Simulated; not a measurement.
## Single-point calculation of Si4H11ClO4

- system: Si4H11ClO4
- method: RKS PBE0-D4/def2-TZVPP

The geometry is a transition state. The reaction was set up to form Si1–O10 and O2–H9 and to break Si1–O2 and H9–O10 (atoms counted from 1 in the order of the input); sticks are drawn by distance alone. The geometry comes from this level: PBE0-D4/def2-TZVP.

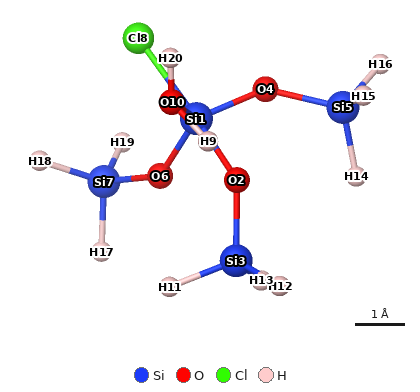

Fig. 1: The input geometry (ball-and-stick view, seen at a tilt; atoms are numbered from 1 in the order of the input). Bond lengths as drawn: Cl–Si 2.14 Å, H–O 0.96 to 1.12 Å, H–Si 1.48 to 1.49 Å and O–Si 1.62 to 1.87 Å.

The input:
```yaml
crystal:
  periodic: [false, false, false]
  atoms:
    - {symbol: Si, position_ang: [0.557119, -0.714132, 0.225484]}
    - {symbol: O, position_ang: [0.731069, 1.063977, -0.315072]}
    - {symbol: Si, position_ang: [-0.258084, 1.942364, -1.316028]}
    - {symbol: O, position_ang: [0.320014, -0.300808, 1.776430]}
    - {symbol: Si, position_ang: [0.141037, 1.102035, 2.616856]}
    - {symbol: O, position_ang: [-0.706895, -0.926120, -0.773538]}
    - {symbol: Si, position_ang: [-1.654872, -2.175823, -1.295378]}
    - {symbol: Cl, position_ang: [0.987192, -2.773611, 0.612729]}
    - {symbol: H, position_ang: [1.917756, 0.566098, -0.510296]}
    - {symbol: O, position_ang: [2.201764, -0.520711, -0.459997]}
    - {symbol: H, position_ang: [-0.243784, 1.392865, -2.695059]}
    - {symbol: H, position_ang: [0.280290, 3.326166, -1.339949]}
    - {symbol: H, position_ang: [-1.638419, 1.949375, -0.779782]}
    - {symbol: H, position_ang: [-0.937785, 1.944727, 2.041550]}
    - {symbol: H, position_ang: [1.414287, 1.867807, 2.621257]}
    - {symbol: H, position_ang: [-0.213482, 0.729187, 4.006807]}
    - {symbol: H, position_ang: [-2.724224, -1.549604, -2.111530]}
    - {symbol: H, position_ang: [-0.869938, -3.108630, -2.138009]}
    - {symbol: H, position_ang: [-2.259802, -2.895937, -0.150169]}
    - {symbol: H, position_ang: [2.956558, -0.919126, -0.016307]}
basis:
  gaussian: {orbitals: def2-TZVPP}
hamiltonian: {xc: pbe0, dispersion: d4}
output: {orbitals: {seedname: orbitals}}
```

Hardware: 4 CPU threads and a GPU, shared host.

Run as:
```bash
dft run in.yaml --threads 4 --pin off --events-out ev --progress --plain --max-ram 66560MiB --backend cuda --devices 0, --max-vram 37GiB
```

What the program printed:
```
Functional definition: PBE0
  name "PBE0"
  cite "Adamo & Barone, J. Chem. Phys. 110, 6158 (1999) doi:10.1063/1.478522"
  cite "Perdew, Burke & Ernzerhof, Phys. Rev. Lett. 77, 3865 (1996) doi:10.1103/PhysRevLett.77.3865"
  parent pbe
  parameter a = 0.25
  parameter kappa = 0.804
  parameter beta = 0.06672455060314922
  exchange = (1 - a)*pbe_x(kappa = kappa, mu = beta*pi^2/3) + a*exact_x
  correlation = pbe_c(beta = beta)
2742 factors; their error is unknown
mean field evaluation 1: about -52374.0003 eV, gradient 9.3e1 eV
mean field evaluation 2: about -52353.2540 eV, gradient 1.4e2 eV
mean field evaluation 4: about -52386.9460 eV, gradient 7.3e0 eV
mean field evaluation 8: about -52387.0309 eV, gradient 4.9e-1 eV
mean field evaluation 16: about -52387.1464 eV, gradient 7.2e-4 eV
mean field -52387.14635058 eV, -1925.1921191008 hartree, gradient 2.3e-5 eV, S^2 0.000000; 0 other end points of the search recorded, 0 dependent functions left out
reference -52387.14639847 eV, -1925.1921208606 hartree; 58, 58 occupied and 430, 430 virtual orbitals, 2742 factors
Total energy: -52387.78182068 eV, -1925.2154721959 hartree
```

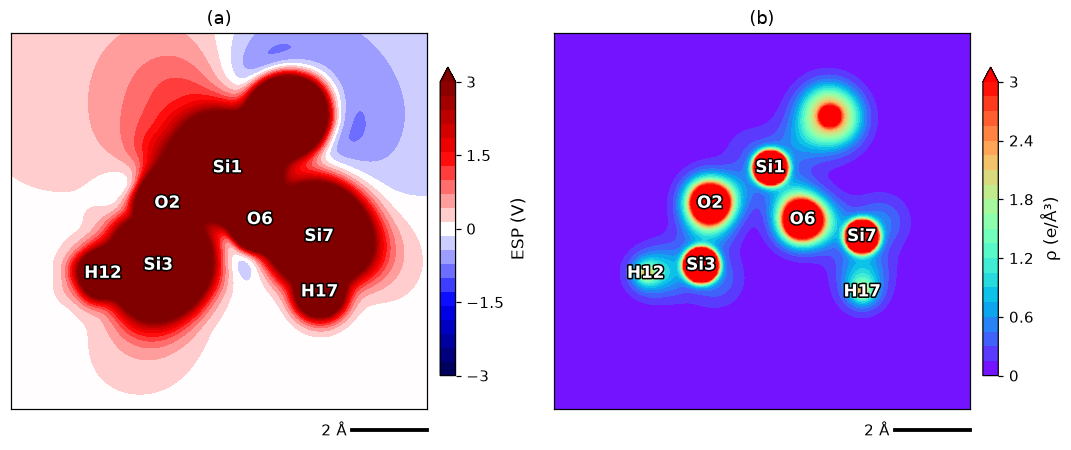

Fig. 2: (a) electrostatic potential; (b) electron density on the plane of atoms O2, Si3 and H12. Atoms in the plane: Si, O and H. Si–O (1.63 Å): ρ is about 1.2 e/Å³ halfway. Si–O (1.87 Å): ρ at the midpoint is about 0.74 e/Å³.

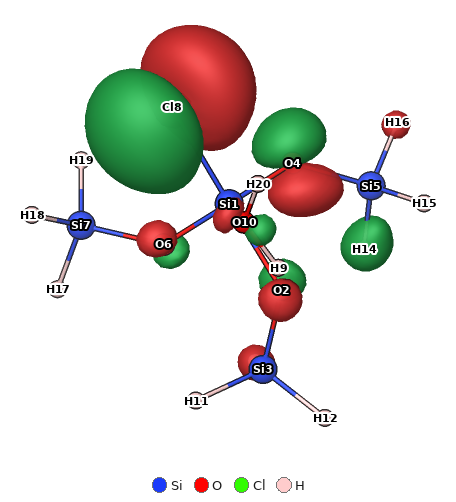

Fig. 3: The HOMO at ±0.1 Å⁻³ᐟ² (green and red are the two phases), seen face on. Its energy is −8.43 eV.

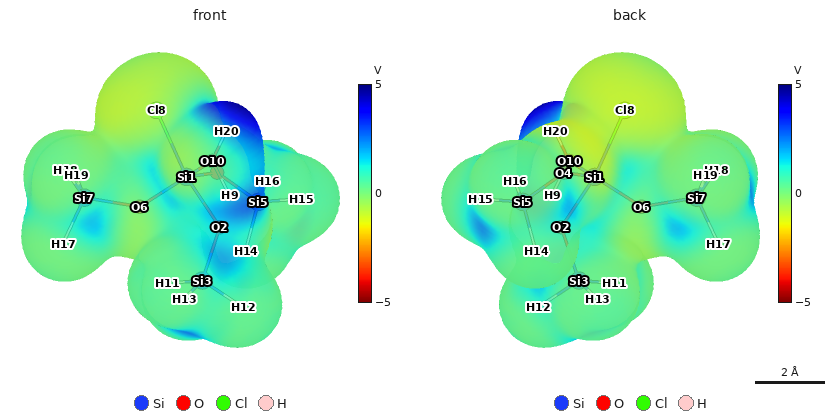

Fig. 4: The molecular electrostatic potential painted on the density surface at 0.004 e/bohr³, seen at a tilt and from behind; the colour scale runs from red (negative) to blue (positive).

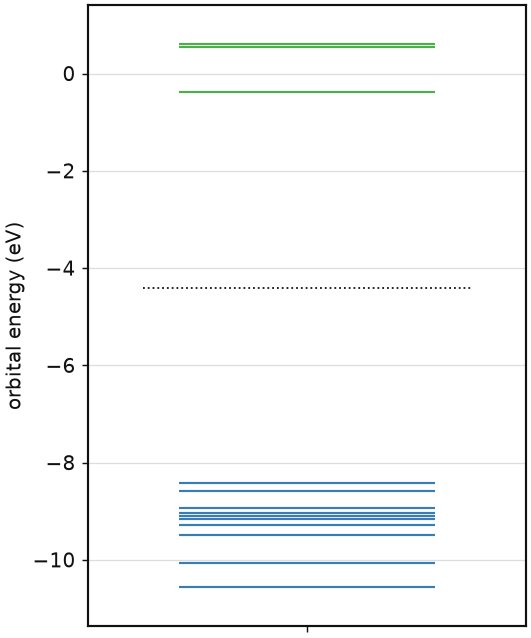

Fig. 5: Orbital energies near the frontier; the dotted line parts filled from empty levels, and levels within 0.02 eV of each other stand side by side. Highest filled −8.43 eV, lowest empty −0.37 eV, 8.06 eV apart.

Results in brief:

- outcome: converged
- total energy: −52387.7818 eV
- mean-field energy: −52387.1464 eV
- dispersion energy: −0.6354 eV
- SCF solution under orbital rotations: stable
- HOMO: −8.43 eV
- LUMO: −0.37 eV
- wall time: 10 s (CPU time 4.6 s; the host was busy)
- peak memory: 1.1 GiB

Hardware used: one NVIDIA H100 GPU, with 4 threads of AMD EPYC 7R13. The machine and GPU were shared, and the program was a development build.
